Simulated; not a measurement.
# InP: density of states, RPBE and r²SCAN

InP, cubic, space group F4̄3m (No. 216); a = 5.861 Å. The same cell was run with RPBE and r²SCAN. Each set counts from its own valence-band top. Curves are smoothed (Gaussian, σ = 0.1 eV).

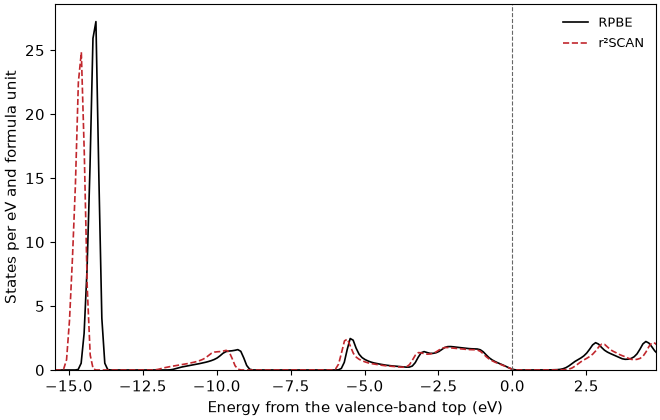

Means are taken over the group of filled bands that holds most of a shell.

| level | gap (eV) | mean energy of filled In 4d (eV) | mean energy of filled P 3p (eV) |
| --- | --- | --- | --- |
| RPBE | 0.85 | −14.16 | −2.52 |
| r²SCAN | 1.16 | −14.64 | −2.63 |

The gap is 0.31 eV wider with r²SCAN. Counted from the valence-band top, the filled In 4d states lie at −14.16 eV on average with RPBE and at −14.64 eV with r²SCAN.

The run has no spin–orbit coupling, which matters for In.

Unless a measurement is named, the values are calculated.

Measured cost of the runs behind these results (SCF, bands and DOS, InP, 2 atoms, k-mesh 8×8×8, dense mesh 14×14×14), all on 2 threads of Arm Neoverse V2, shared host:

| level | cutoff | wall time |
| --- | --- | --- |
| RPBE | 420 eV | 5.5 s |
| r2SCAN | 500 eV | 12 s |
